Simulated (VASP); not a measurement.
# GaN: band edges, masses and strain, part 2 of 7

Aim: the gap of GaN, the masses at its band edges and their response to strain. The start is a computed cell from the Materials Project.

VASP 6.6.1, plane waves and PAW; the level of theory is named at each step.

So far, least gap on mesh and path (eV): step 3 (bands on a dense mesh) 1.68.

### 4. Effective masses

Level of this step: PBEsol; plane waves and PAW (Ga_d, N) (VASP).

Masses follow from the curvature at each edge; two step lengths test the parabola and the numerical noise.

INCAR reads:

```
SYSTEM = GaN
PREC = Accurate
ENCUT = 520
EDIFF = 1E-08
NELM = 100
ISMEAR = 0
SIGMA = 0.02
LREAL = .FALSE.
ALGO = Normal
GGA = PS
NBANDS = 15
LORBIT = 11
LWAVE = .FALSE.
LCHARG = .FALSE.
KPAR = 4
```

POSCAR reads:

```
GaN
1.0
    0.0000000000      2.2535010000      2.2535010000
    2.2535010000      0.0000000000      2.2535010000
    2.2535010000      2.2535010000      0.0000000000
Ga N
1 1
Direct
    0.0000000000      0.0000000000      0.0000000000
    0.2500000000      0.2500000000      0.2500000000
```

KPOINTS reads:

```
Automatic mesh
0
Gamma
10 10 10
0 0 0
```

KPOINTS_OPT reads:

```
points round the band edges
26
Reciprocal
  0.0000000000   0.0000000000   0.0000000000 1
  0.0000000000   0.0000000000   0.0000000000 1
  0.0000000000  -0.0028692466  -0.0028692466 1
  0.0000000000   0.0028692466   0.0028692466 1
 -0.0028692466  -0.0000000000  -0.0028692466 1
  0.0028692466   0.0000000000   0.0028692466 1
 -0.0028692466  -0.0028692466  -0.0000000000 1
  0.0028692466   0.0028692466   0.0000000000 1
  0.0000000000  -0.0107596747  -0.0107596747 1
  0.0000000000   0.0107596747   0.0107596747 1
 -0.0107596747  -0.0000000000  -0.0107596747 1
  0.0107596747   0.0000000000   0.0107596747 1
 -0.0107596747  -0.0107596747  -0.0000000000 1
  0.0107596747   0.0107596747   0.0000000000 1
  0.0000000000  -0.0028692466  -0.0028692466 1
  0.0000000000   0.0028692466   0.0028692466 1
 -0.0028692466  -0.0000000000  -0.0028692466 1
  0.0028692466   0.0000000000   0.0028692466 1
 -0.0028692466  -0.0028692466  -0.0000000000 1
  0.0028692466   0.0028692466   0.0000000000 1
  0.0000000000  -0.0107596747  -0.0107596747 1
  0.0000000000   0.0107596747   0.0107596747 1
 -0.0107596747  -0.0000000000  -0.0107596747 1
  0.0107596747   0.0000000000   0.0107596747 1
 -0.0107596747  -0.0107596747  -0.0000000000 1
  0.0107596747   0.0107596747   0.0000000000 1
```

The projector-augmented-wave data sets are Ga_d and N (PBE family, release 64).

Run with:

```sh
$ mpirun -np 4 vasp_std
```

The program printed:

```text
[... set-up lines as in an earlier step ...]
 entering main loop
       N       E                     dE             d eps       ncg     rms          rms(c)
[... 12 cycles as in an earlier step ...]
DAV:  13    -0.131237487321E+02    0.90540E-08   -0.41071E-07  1802   0.726E-03    0.699E-04
DAV:  14    -0.131237487141E+02    0.17943E-07   -0.86734E-09  1268   0.903E-04    0.149E-04
DAV:  15    -0.131237487141E+02   -0.81855E-11   -0.88036E-10   929   0.403E-04
   1 F= -.13123749E+02 E0= -.13123749E+02  d E =-.252074E-15
 Start KPOINTS_OPT (optional k-point list driver)
k-point batch [1-26\26]
       N       E                     dE             ncg
DAV:   1     0.121169651617E+04    0.29683E+03      836
DAV:   2    -0.117026799249E+04   -0.23820E+04      850
DAV:   3    -0.134937237074E+04   -0.17910E+03      850
DAV:   4    -0.135185501344E+04   -0.24826E+01     1084
DAV:   5    -0.135187847160E+04   -0.23458E-01      920
DAV:   6    -0.135187912635E+04   -0.65475E-03     1229
DAV:   7    -0.135187913378E+04   -0.74305E-05     1018
DAV:   8    -0.135187913412E+04   -0.34087E-06     1012
DAV:   9    -0.135187913414E+04   -0.16207E-07      871
DAV:  10    -0.135187913414E+04   -0.23340E-08      929
```

It took 7.6 s on 4 MPI ranks of AMD EPYC 7R43, shared host; peak memory 0.48 GiB; 28 s of CPU time.

OUTCAR, selected parts (step 4):

```text
The static configuration has the point symmetry T_d .

 Found     47 irreducible k-points:

   NELECT =      18.0000    total number of electrons

 E-fermi :   5.2489

 k-point     1 :       0.0000    0.0000    0.0000
  band No.  band energies     occupation
    ...
      5      -7.9276      2.00000
      6      -7.9276      2.00000
      7       5.1477      2.00000
      8       5.1477      2.00000
      9       5.1477      2.00000
     10       6.8316      0.00000
     11      15.3519      0.00000
     12      15.3519      0.00000
     13      15.3519      0.00000
     14      22.5341      0.00000
    ...

 k-point     2 :       0.1000    0.0000    0.0000
  band No.  band energies     occupation
    ...
      5      -7.9289      2.00000
      6      -7.9289      2.00000
      7       4.0383      2.00000
      8       5.0396      2.00000
      9       5.0396      2.00000
     10       7.6931      0.00000
     11      14.8490      0.00000
     12      15.5174      0.00000
     13      15.5175      0.00000
     14      22.5117      0.00000
    ...

  Total       -0.2011194     -0.2011194     -0.2011194     -0.0000000     -0.0000000     -0.0000000
  in kB      -14.0786609    -14.0786609    -14.0786609     -0.0000000     -0.0000000     -0.0000000
  external PRESSURE =     -14.0786609 kB  Pullay stress =       0.0000000 kB

  FREE ENERGIE OF THE ION-ELECTRON SYSTEM (eV)
  ---------------------------------------------------
  free  energy   TOTEN  =       -13.1237487141 eV

  energy  without entropy=      -13.1237487141  energy(sigma->0) =      -13.12374871

[... 11 parts as in an earlier step ...]

[... 4 further parts left out ...]
```

This step gave:

```yaml
scf_cycles: 15
bands: 15
irreducible_k_points: 47
fermi_energy: 5.249 eV
pressure: -1.408 GPa
```

Central differences; holes have negative curvature. Effective masses along the Cartesian axes:

```
edge  band from the gap  direction  step (Å⁻¹)  mass (electron masses)
 VBM                 -1          x       0.008                 -0.8669
 VBM                 -2          x       0.008                 -0.8666
 VBM                 -3          x       0.008                 -0.1567
 VBM                 -1          y       0.008                 -0.8669
 VBM                 -2          y       0.008                 -0.8666
 VBM                 -3          y       0.008                 -0.1567
 VBM                 -1          z       0.008                 -0.8669
 VBM                 -2          z       0.008                 -0.8666
 VBM                 -3          z       0.008                 -0.1567
 VBM                 -1          x        0.03                 -0.8675
 VBM                 -2          x        0.03                 -0.8675
 VBM                 -3          x        0.03                 -0.1587
 VBM                 -1          y        0.03                 -0.8675
 VBM                 -2          y        0.03                 -0.8675
 VBM                 -3          y        0.03                 -0.1587
 VBM                 -1          z        0.03                 -0.8675
 VBM                 -2          z        0.03                 -0.8675
 VBM                 -3          z        0.03                 -0.1587
 CBM                  1          x       0.008                  0.1527
 CBM                  1          y       0.008                  0.1527
 CBM                  1          z       0.008                  0.1527
 CBM                  1          x        0.03                  0.1546
 CBM                  1          y        0.03                  0.1546
 CBM                  1          z        0.03                  0.1546
```

The run ends at a pressure of -1.41 GPa.

### 5. Bands with spin-orbit coupling

This step: PBEsol, spin-orbit coupling; plane waves and PAW (Ga_d, N) (VASP 6.6.1).

Spin-orbit coupling can split and shift the band edges, more so for heavy elements, so the bands are solved again with spinors.

INCAR reads:

```
SYSTEM = GaN
PREC = Accurate
ENCUT = 520
EDIFF = 1E-06
NELM = 100
ISMEAR = 0
SIGMA = 0.02
LREAL = .FALSE.
ALGO = Normal
GGA = PS
LNONCOLLINEAR = .TRUE.
MAGMOM = 0 0 0 0 0 0
NBANDS = 30
GGA_COMPAT = .FALSE.
LASPH = .TRUE.
LSORBIT = .TRUE.
LORBIT = 11
LWAVE = .FALSE.
LCHARG = .FALSE.
KPAR = 4
ISIF = 2
```

POSCAR is that of step 4.

KPOINTS is that of step 4.

KPOINTS_OPT reads:

```
Line mode
16
Line-mode
Reciprocal
  0.00000000   0.00000000   0.00000000 GAMMA
  0.50000000   0.00000000   0.50000000 X

  0.50000000   0.00000000   0.50000000 X
  0.50000000   0.25000000   0.75000000 W

  0.50000000   0.25000000   0.75000000 W
  0.37500000   0.37500000   0.75000000 K

  0.37500000   0.37500000   0.75000000 K
  0.00000000   0.00000000   0.00000000 GAMMA

  0.00000000   0.00000000   0.00000000 GAMMA
  0.50000000   0.50000000   0.50000000 L

  0.50000000   0.50000000   0.50000000 L
  0.62500000   0.25000000   0.62500000 U

  0.62500000   0.25000000   0.62500000 U
  0.50000000   0.25000000   0.75000000 W

  0.50000000   0.25000000   0.75000000 W
  0.50000000   0.50000000   0.50000000 L

  0.50000000   0.50000000   0.50000000 L
  0.37500000   0.37500000   0.75000000 K

  0.62500000   0.25000000   0.62500000 U
  0.50000000   0.00000000   0.50000000 X
```

Run with:

```sh
$ mpirun -np 4 vasp_ncl
```

The program printed:

```text
[... set-up lines as in an earlier step ...]
 entering main loop
       N       E                     dE             d eps       ncg     rms          rms(c)
DAV:   1     0.139959279175E+03    0.13996E+03   -0.86735E+03  5412   0.220E+03
DAV:   2     0.421732222207E+01   -0.13574E+03   -0.12532E+03  4574   0.483E+02
DAV:   3    -0.143045278305E+02   -0.18522E+02   -0.18211E+02  4978   0.131E+02
DAV:   4    -0.149207512274E+02   -0.61622E+00   -0.61489E+00  4988   0.262E+01
DAV:   5    -0.149325851509E+02   -0.11834E-01   -0.11833E-01  5144   0.361E+00    0.719E+00
DAV:   6    -0.131352759095E+02    0.17973E+01   -0.31660E+00  7268   0.420E+01    0.236E+00
DAV:   7    -0.131479360027E+02   -0.12660E-01   -0.48183E-01  4770   0.683E+00    0.178E+00
DAV:   8    -0.131382225067E+02    0.97135E-02   -0.82877E-02  6856   0.373E+00    0.108E+00
DAV:   9    -0.131270536583E+02    0.11169E-01   -0.22846E-02  6820   0.326E+00    0.256E-01
DAV:  10    -0.131274855701E+02   -0.43191E-03   -0.28533E-03  5408   0.641E-01    0.182E-01
DAV:  11    -0.131274155147E+02    0.70055E-04   -0.27545E-04  6406   0.485E-01    0.657E-02
DAV:  12    -0.131274168618E+02   -0.13471E-05   -0.47264E-05  4842   0.614E-02    0.548E-02
DAV:  13    -0.131274162803E+02    0.58155E-06   -0.70616E-07  3770   0.888E-03
   1 F= -.13127416E+02 E0= -.13127416E+02  d E =-.225723E-20  mag=     0.0000     0.0000     0.0000
 Start KPOINTS_OPT (optional k-point list driver)
k-point batch [1-73\160]
       N       E                     dE             ncg
DAV:   1     0.484077272207E+04   -0.32888E+05     5328
DAV:   2    -0.481575440740E+04   -0.96565E+04     4588
DAV:   3    -0.611806440041E+04   -0.13023E+04     5096
DAV:   4    -0.616031712490E+04   -0.42253E+02     4878
DAV:   5    -0.616104478764E+04   -0.72766E+00     5204
DAV:   6    -0.616107311286E+04   -0.28325E-01     6156
DAV:   7    -0.616107356845E+04   -0.45559E-03     5454
DAV:   8    -0.616107357195E+04   -0.34997E-05     4140
DAV:   9    -0.616107357229E+04   -0.33371E-06     3152
[...]
k-point batch [147-160\160]
       N       E                     dE             ncg
DAV:   1     0.455231793036E+05   -0.10442E+05     1014
DAV:   2     0.436871746342E+05   -0.18360E+04      876
DAV:   3     0.434406121095E+05   -0.24656E+03      966
DAV:   4     0.434328733346E+05   -0.77388E+01      960
DAV:   5     0.434327513695E+05   -0.12197E+00     1030
DAV:   6     0.434327466735E+05   -0.46960E-02     1194
DAV:   7     0.434327466358E+05   -0.37710E-04     1050
DAV:   8     0.434327466354E+05   -0.36857E-06      846
```

The job ended after 75 s (4 MPI ranks; peak memory 1 GiB).

From OUTCAR (step 5):

```text
   k-points           NKPTS =     73   k-points in BZ     NKDIM =     73   number of bands    NBANDS=     30

   NELECT =      18.0000    total number of electrons

 E-fermi :   5.2751

 k-point     1 :       0.0000    0.0000    0.0000
  band No.  band energies     occupation
    ...
     14       5.1427      1.00000
     15       5.1537      1.00000
     16       5.1537      1.00000
     17       5.1537      1.00000
     18       5.1537      1.00000
     19       6.8323      0.00000
     20       6.8323      0.00000
     21      15.1278      0.00000
     22      15.1278      0.00000
     23      15.4603      0.00000
    ...

  Total       -0.2171085     -0.2171085     -0.2171085      0.0000000      0.0000000      0.0000000
  in kB      -15.1979212    -15.1979212    -15.1979212      0.0000000      0.0000000      0.0000000
  external PRESSURE =     -15.1979212 kB  Pullay stress =       0.0000000 kB

 POSITION                                       TOTAL-FORCE (eV/Angst)
 -----------------------------------------------------------------------------------
      0.00000      0.00000      0.00000        -0.000000      0.000000     -0.000000
      1.12675      1.12675      1.12675         0.000000     -0.000000      0.000000
 -----------------------------------------------------------------------------------
    total drift:                                0.000002      0.000002      0.000002

  FREE ENERGIE OF THE ION-ELECTRON SYSTEM (eV)
  ---------------------------------------------------
  free  energy   TOTEN  =       -13.1274162803 eV

  energy  without entropy=      -13.1274162803  energy(sigma->0) =      -13.12741628

 Spin-Orbit-Coupling matrix elements
 Ion:    1  E_soc:     -0.0108778
 Ion:    2  E_soc:     -0.0000955

 magnetization (x)
# of ion       s       p       d       tot
------------------------------------------
    1        0.000   0.000   0.000   0.000
    2       -0.000   0.000   0.000  -0.000
--------------------------------------------------
tot         -0.000   0.000   0.000   0.000

 magnetization (y)
# of ion       s       p       d       tot
------------------------------------------
    1        0.000   0.000  -0.000  -0.000
    2        0.000   0.000   0.000   0.000
--------------------------------------------------
tot          0.000   0.000  -0.000  -0.000

 magnetization (z)
# of ion       s       p       d       tot
------------------------------------------
    1       -0.000   0.000   0.000   0.000
    2        0.000  -0.000   0.000  -0.000
--------------------------------------------------
tot          0.000   0.000   0.000   0.000

[... 6 parts as in an earlier step ...]

[... 10 further parts left out ...]
```

LASPH is switched on together with spin-orbit coupling, so the change from the scalar run holds both.

This step gave:

```
SCF cycles                        : 13
bands                             : 30
irreducible k-points              : 73
free energy (TOTEN)               : -13.13 eV
Fermi energy                      : 5.275 eV
pressure                          : -1.520 GPa
least gap on mesh and path        : 1.678 eV
least direct gap on mesh and path : 1.679 eV
```

The spin moment in the PAW sphere vanishes on all atoms.

On-site spin-orbit energy by atom:

```
atom  on-site spin-orbit energy (eV)
 Ga1                         -0.0109
  N2                         -0.0001
```

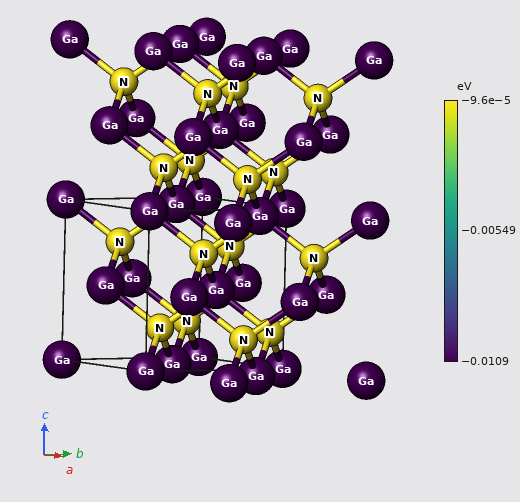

Atoms coloured by on-site spin-orbit energy. Bonds to atoms that aren't drawn are left out. 2×1×2 conventional cells are drawn. Some periodic images of atoms are drawn too.

The electronic bands at the labelled points (eV, zero at the valence-band top; v1 is the highest filled band, c1 the lowest empty one):

```
    point     v4     v3     v2     v1    c1    c2    c3    c4
        Γ   0.00   0.00   0.00   0.00  1.68  1.68  9.97  9.97
        X  -2.76  -2.76  -2.72  -2.72  3.22  3.22  6.56  6.56
        W  -3.77  -3.75  -3.71  -3.67  6.11  6.12  8.35  8.36
        K  -4.34  -4.30  -2.21  -2.20  4.87  4.87  7.80  7.80
        Γ   0.00   0.00   0.00   0.00  1.68  1.68  9.97  9.97
        L  -1.00  -1.00  -0.97  -0.97  4.56  4.56  8.63  8.63
        U  -4.34  -4.30  -2.21  -2.20  4.87  4.87  7.80  7.80
        W  -3.77  -3.75  -3.71  -3.67  6.11  6.12  8.35  8.36
        L  -1.00  -1.00  -0.97  -0.97  4.56  4.56  8.63  8.63
        K  -4.34  -4.30  -2.21  -2.20  4.87  4.87  7.80  7.80
jump to U  -4.34  -4.30  -2.21  -2.20  4.87  4.87  7.80  7.80
        X  -2.76  -2.76  -2.72  -2.72  3.22  3.22  6.56  6.56
```

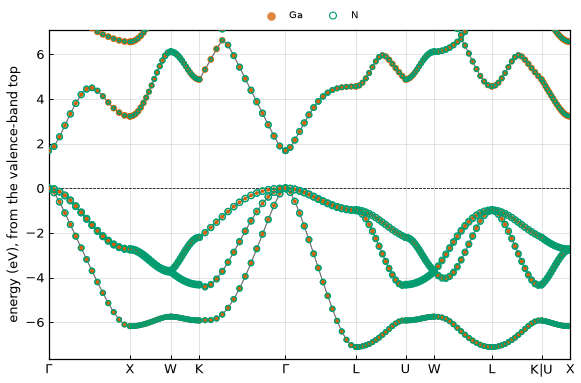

Electronic bands along the path; dots are coloured as in the legend, and their area grows with the weight.

[end of part 2 of 7]

[Lines on the potential files, build, host, timing and source positions are cut from VASP's logs without a mark.]

[Logs are printed without paths, hosts, clocks, repeated set-up lines and the standing remarks that a program may print on its own settings, such as how far it seeks lower states.]

[Hosts, paths, dates, database ids (printed as entryN), source tags and the programs' standing remarks are cut or masked in the printed files.]

[In band tables of VASP the shares of atoms and orbitals are scaled to a sum of 1 inside the atoms' spheres.]
